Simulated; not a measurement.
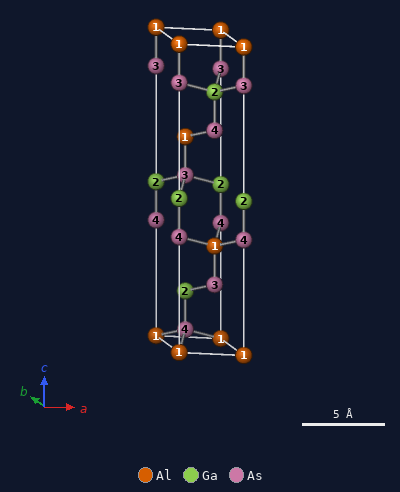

The structure as given in the input (ball-and-stick view of the cell 3 times as large as that of the calculation, set on its symmetry axes, seen slightly off an axis; atoms are numbered from 1 in the order of the input). Near neighbours in the crystal (not all of them lie inside the picture): Al has 4 As at 2.45 to 2.46 Å; Ga has 4 As at 2.45 to 2.46 Å; As has 1 Al at 2.46 Å and 3 Ga at 2.46 Å; As has 3 Al at 2.45 Å and 1 Ga at 2.45 Å.

# Single-point calculation of AlGaAs2

The run: single-point calculation of AlGaAs2 (R3m, 4 atoms in the cell). Method and program: DFT PBEsol, scalar-relativistic, plane waves, PAW, PAW set soft_1, no spin polarisation.

The structure derives from a Materials Project entry. Figures and captions count atoms from 1; the log counts them from 0 in places.

The program's output
```
Warning: [file] the record states the generating functional pbe (its physics header spells it `PBE`), which answers neither for hamiltonian.xc's functional nor for the pbesol family's — results may be inconsistent (PPs are generated against a specific XC)
Warning: [file] the record states the generating functional pbe (its physics header spells it `PBE`), which answers neither for hamiltonian.xc's functional nor for the pbesol family's — results may be inconsistent (PPs are generated against a specific XC)
Warning: [file] the record states the generating functional pbe (its physics header spells it `PBE`), which answers neither for hamiltonian.xc's functional nor for the pbesol family's — results may be inconsistent (PPs are generated against a specific XC)
basis.fft_grid_basis auto: the FFT boxes are laid along the combinations [[1, -1, 0], [0, 1, 0], [0, -1, 1]] of the cell's own vectors, 4.009, 6.941 and 4.009 Å long. The dense box has 27×48×27 points. Along the cell's own vectors, as sized, it would have 48×48×48, 3.16 times as many. Of the 6 symmetry operations that the crystal satisfies within crystal.symmetry.tolerance (time reversal apart; of a slab, those that keep its plane) the dense box along the cell's own vectors carries 6, and the one as laid loses 4 of those. basis.fft_grid_basis: typed keeps the cell's own vectors: state it where this run's energies or levels are differenced outside the engine with another run's, or held beside a run that keeps those vectors. Those combinations have planes normal to reciprocal vector 3, as the cell's own vectors have. Each planar average written beside output.write_density, output.write_potential has a row for each plane of the box: 27. The volumetric files lie along those combinations, not along the cell's own vectors: a cube or XSF file states them, and fields.json those of NumPy files.
Engine: dft, x86_64-unknown-linux-gnu
Pseudopotentials: kind: paw
Pseudopotential: Al, paw, valence charge 3, recommended cutoff 420 eV (normal), [file]
Pseudopotential: Ga, paw, valence charge 13, recommended cutoff 420 eV (normal), [file]
Pseudopotential: As, paw, valence charge 15, recommended cutoff 420 eV (normal), [file]
Functional definition: PBEsol
  exchange = pbesol_x
  correlation = pbesol_c
Crystal: 4 atoms, lattice volume = 91.067 Å³
Basis set: ecut = 420 eV, 1779 PW (Γ), FFT grids on a1−a2, a2, −a2+a3, exchange–correlation on 54×96×54 points (8 copies of the dense FFT grid, shifted against one another)
Bands: 28, of which v1, the nominal top of the filled ones, is band 23 counted from 1 (22 counted from 0)
Symmetry: 6 space group operations
Space group: R3m (ITA 160), of the structure as read, at distance tolerance 4.5e-5 Å
k-points: 85 of 729 (time reversal used)
Non-local potential: Al, projectors of the file, l = 0: 2, l = 1: 2, l = 2: 1
Non-local potential: Ga, projectors of the file, l = 0: 2, l = 1: 2, l = 2: 3, l = 3: 1
Non-local potential: As, projectors of the file, l = 0: 2, l = 1: 2, l = 2: 3, l = 3: 1
PAW form: soft (Blöchl's): semilocal exchange-correlation on the pseudo side does not see the compensation charge
PAW frozen core: Al, regenerated for the run's functional, and the local potential with it (the file was generated under x = pbe(κ = 0.804, μ = 0.2195149727645171), c = pbe(β = 0.06672455060314922))
PAW frozen core: Ga, regenerated for the run's functional, and the local potential with it (the file was generated under x = pbe(κ = 0.804, μ = 0.2195149727645171), c = pbe(β = 0.06672455060314922))
PAW frozen core: As, regenerated for the run's functional, and the local potential with it (the file was generated under x = pbe(κ = 0.804, μ = 0.2195149727645171), c = pbe(β = 0.06672455060314922))
PAW one-centre angular grid: Al, 110 points (default); XC on 64 Gauss nodes
PAW one-centre angular grid: Ga, 590 points (default); XC on 64 Gauss nodes
PAW one-centre angular grid: As, 590 points (default); XC on 64 Gauss nodes
Initial density: superposition of atomic densities (chi_scale 0.1, normalization cell, long waves kept (reshape's long-wave potential 0.04 eV rms))
Initial wavefunctions: pseudopotential atomic-orbital guess
Functional: x = pbesol(κ = 0.804, μ = 0.12345679012345678), c = pbesol(β = 0.046)
SCF iter   1: F=—  HF=-13895.600348 eV  |F-HF|=—  |Δ(HF+E_count)|=         —  Δρ=4.15e-2  dr2=1.11e0  ethr=3.10e-3  ⟨swp⟩=6.3  Hψ=10406  notcnv=0
preconditioner: auto → Resta (q_TF=auto, 2.435 Å⁻¹)  ε∞=3.4  [insulator: Δε(μ)=0.939 eV  Ē_g=12.847 eV  σ=0.050 eV  W_gap=1.00  n_scr=28 (ndim 8)  ℏωp=19.8 eV  f_vac=0.000  D(μ)=0.00/eV (n_scr^D=0)  ε∞_Penn≈3.4]
SCF iter   2: F=—  HF=-13895.405641 eV  |F-HF|=—  |Δ(HF+E_count)|=   1.95e-1  Δρ=2.23e-2  dr2=3.60e-1  ethr=2.42e-3  ⟨swp⟩=2.0  Hψ=3400  notcnv=0  defer=85
SCF iter   3: F=—  HF=-13895.317320 eV  |F-HF|=—  |Δ(HF+E_count)|=   8.83e-2  Δρ=3.76e-3  dr2=1.37e-2  ethr=7.83e-4  ⟨swp⟩=2.1  Hψ=3750  notcnv=0  defer=85
SCF iter   4: F=—  HF=-13895.305776 eV  |F-HF|=—  |Δ(HF+E_count)|=   1.15e-2  Δρ=1.87e-3  dr2=2.51e-3  ethr=2.97e-5  ⟨swp⟩=2.2  Hψ=4184  notcnv=0  defer=85
SCF iter   5: F=—  HF=-13895.307384 eV  |F-HF|=—  |Δ(HF+E_count)|=   1.61e-3  Δρ=4.14e-4  dr2=2.08e-4  ethr=5.46e-6  ⟨swp⟩=2.0  Hψ=3427  notcnv=0  defer=85
SCF iter   6: F=—  HF=-13895.307465 eV  |F-HF|=—  |Δ(HF+E_count)|=   8.08e-5  Δρ=1.68e-4  dr2=2.96e-5  ethr=4.51e-7  ⟨swp⟩=2.0  Hψ=4250  notcnv=0  defer=85
SCF iter   7: F=—  HF=-13895.307477 eV  |F-HF|=—  |Δ(HF+E_count)|=   1.16e-5  Δρ=5.76e-5  dr2=2.15e-6  ethr=6.44e-8  ⟨swp⟩=2.0  Hψ=3882  notcnv=0  defer=85
SCF iter   8: F=—  HF=-13895.307480 eV  |F-HF|=—  |Δ(HF+E_count)|=   3.47e-6  Δρ=1.44e-5  dr2=1.64e-7  ethr=4.68e-9  ⟨swp⟩=2.0  Hψ=3395  notcnv=0  defer=85
SCF iter   9: F=-13895.307480 eV  HF=-13895.307480 eV  |F-HF|=2.60e-8  |Δ(HF+E_count)|=   9.51e-8  Δρ=3.62e-6  dr2=1.28e-8  ethr=2.17e-10  ⟨swp⟩=13.4  Hψ=19103  notcnv=0
SCF 1 converged in 9 iterations: F = -13895.307480 eV  dr2 = 1.28e-8
  Residual-converged pass: ⟨swp⟩=1.0  Hψ=2721  notcnv=0  max |occ|·‖R‖ = 7.0e-9 eV (tolerance 1.0e-8 eV)  dr2=1.28e-8  dr2_onsite=3.77e-8  max |Δocc| = 4.9e-41
  greatest PAW one-centre occupation: 0.999 electrons in one spin orbital (limit 2), on the As atom at site 2 (counted from 0), in its partial waves of l = 2
```

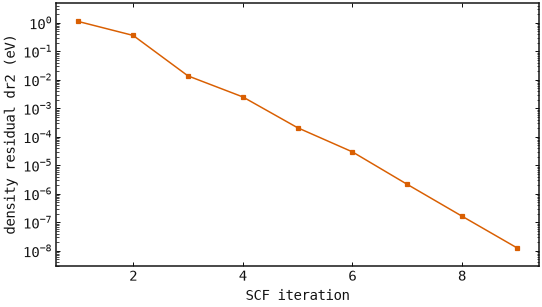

Convergence of the self-consistent field: density residual dr2 against the SCF iteration. The residual falls at every step.

```
SCF converged after 9 iterations
Free energy (F): -13895.307480 eV
Harris-Foulkes:  -13895.307480 eV  (|F-HF|=2.60e-8)
Internal energy: -13895.307480 eV  (E = F + TS)
E sigma→0 (E₀):  -13895.307480 eV
Fermi energy:    7.247474 eV
--- Per-component energies (eV) ---
  E_band       = -606.548944
  E_kinetic    = 330.403640
  E_local      = -6408.280099  (includes V_loc(G=0)·N_el)
  E_nonlocal   = -865.800490
  E_hartree    = 3603.687775
  E_xc         = -240.153284
  E_vxc        = -232.840759  (∫ρ·V_xc dr)
  E_paw        = -6351.309878  (= ΣΔE_a)
  E_vpaw       = -637.403685  (= ΣTr[D̂ρ^β])
  E_aug_tail   = -0.000256  (compensation charges beyond the density's cutoff)
  E_ewald      = -3966.669867
  E_core_change = 2.814979  (= ΣΔE_core)
  E_smearing   = -0.000000  (= −TS)
  E_closure    = 0.000000  (closes the sum)
  Σ components = -13895.307480   (vs F -13895.307480, Δ=0.00e0)
--- Forces (eV/Å), atoms counted from 1 ---
  atom   1  Al     0.00000000     0.00000000    -0.00338399
  atom   2  Ga    -0.00000000    -0.00000000     0.00306321
  atom   3  As     0.00000000     0.00000000    -0.00243972
  atom   4  As     0.00000000     0.00000000     0.00276881
  max |Σ_I F_I| component: 8.30e-6 eV/Å
--- Stress (GPa, compression-positive) ---
       -0.021301       0.000000       0.000000
        0.000000      -0.021301       0.000000
        0.000000       0.000000      -0.006569
  P = ⅓ Tr σ = -0.0164 GPa (-0.164 kbar)
--- Band table (eV; the first three rows and the last of 85) ---
  k-point 0: bands = ["-28.0492", "-28.0492", "-28.0263", "-28.0250", "-28.0250", "-27.8948", "-27.8826", "-27.8826", "-27.8647", "-27.8647", "-7.7813", "-7.7304", "-7.7304", "-7.6656", "-7.6656", "-5.4649", "-3.8573", "0.7267", "5.8355", "5.8355", "6.8149", "6.8367", "6.8367", "7.6561", "8.6914", "10.8077", "10.8087", "10.8087"]
  k-point 1: bands = ["-28.0492", "-28.0491", "-28.0262", "-28.0250", "-28.0250", "-27.8947", "-27.8826", "-27.8826", "-27.8647", "-27.8646", "-7.7817", "-7.7340", "-7.7272", "-7.6673", "-7.6654", "-5.3424", "-3.7819", "0.8175", "4.9229", "5.5600", "5.6832", "6.5456", "6.6130", "8.7356", "9.4642", "10.5729", "11.1748", "11.2350"]
  k-point 2: bands = ["-28.0493", "-28.0487", "-28.0260", "-28.0252", "-28.0250", "-27.8945", "-27.8828", "-27.8826", "-27.8647", "-27.8642", "-7.7872", "-7.7381", "-7.7196", "-7.6713", "-7.6642", "-4.9897", "-3.5871", "1.0131", "3.6358", "3.9930", "5.3618", "5.9670", "6.0220", "9.3165", "9.8373", "10.4462", "12.0077", "12.1234"]
  k-point 84: bands = ["-28.0492", "-28.0491", "-28.0262", "-28.0250", "-28.0250", "-27.8947", "-27.8826", "-27.8826", "-27.8647", "-27.8646", "-7.7835", "-7.7333", "-7.7272", "-7.6673", "-7.6653", "-4.8746", "-4.5485", "2.6529", "3.3623", "5.1903", "5.7748", "5.8055", "6.3753", "9.2488", "9.8128", "10.7872", "11.5313", "11.5350"]
```

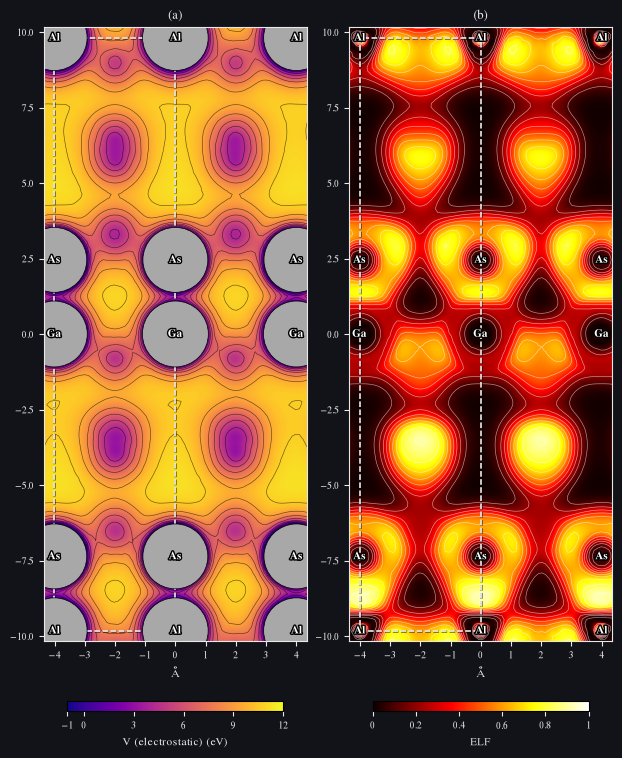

(a) electrostatic potential (local pseudopotential plus Hartree) felt by an electron; (b) electron localisation function on the (100) plane of the conventional cell. Grey discs, where drawn, cover atomic cores. Al–As (2.46 Å): the ELF peaks at about 0.90 between the atoms (a covalent bond). Outside the cores the potential energy rises away from the atoms and is highest about 2.4 Å from the nearest atoms; outside the discs it spans about 11 eV, and its zero is arbitrary. The fields are those of the smooth PAW valence density.

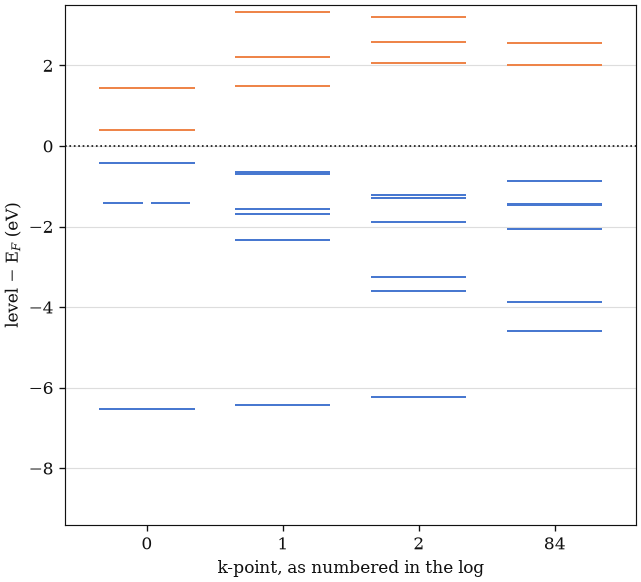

Kohn–Sham levels near the Fermi level (dotted) at the few k-points that the log prints; levels within 0.02 eV of each other stand side by side. Among these points the highest filled and lowest empty levels are 0.82 eV apart, which is the gap on the mesh.

This output came from the following input.

The input
```yaml
crystal:
  lattice:
    - [2.004359836, 1.1572176909, 6.5436546998]
    - [-2.004359836, 1.1572176909, 6.5436546998]
    - [0.0, -2.3144353818, 6.5436546998]
  atoms:
    - { symbol: Al, position: [0.9997644204, 0.9997644204, 0.9997644204] }
    - { symbol: Ga, position: [0.500129936, 0.500129936, 0.500129936] }
    - { symbol: As, position: [0.1249973756, 0.1249973756, 0.1249973756] }
    - { symbol: As, position: [0.6251092681, 0.6251092681, 0.6251092681] }
basis:
  ecutwfc: 420
kpoints:
  mp_grid: { grid: [9, 9, 9] }
hamiltonian:
  xc: pbesol
  pseudopotentials: { kind: paw, paw: { folder: soft_1 } }
scf:
  occupations: { method: gaussian, width: 0.05 }
output:
  forces: true
  stress: true
  eigenvalues: true
  write_density: true
  write_potential: true
  elf: true
  volumetric_format: npy
```

Run as:
```bash
dft run input.yaml --threads 1 --pin off --max-ram 2048MiB --backend cpu --events-out ev --progress --plain --runs-dir out
```

Key numbers

```json
{"quantity": "outcome", "value": "converged"}
{"quantity": "space group (tolerance 0.01 Å)", "value": "R3m (160)"}
{"quantity": "electrons treated", "value": "46"}
{"quantity": "free energy", "value": "−13895.3075 eV"}
{"quantity": "Fermi energy", "value": "7.247 eV"}
{"quantity": "gap on the k-point mesh", "value": "0.82 eV"}
{"quantity": "pressure", "value": "−0.02 GPa"}
{"quantity": "largest force (length of the vector)", "value": "0.003 eV/Å"}
{"quantity": "hardware", "value": "1 thread of Intel Xeon @ 2.50GHz (Skylake/Cascade Lake), 32 GiB of memory available, shared host"}
{"quantity": "wall time", "value": "44 s"}
{"quantity": "peak memory", "value": "0.5 GiB"}
```

The program warns: the PAW datasets were made with another functional.
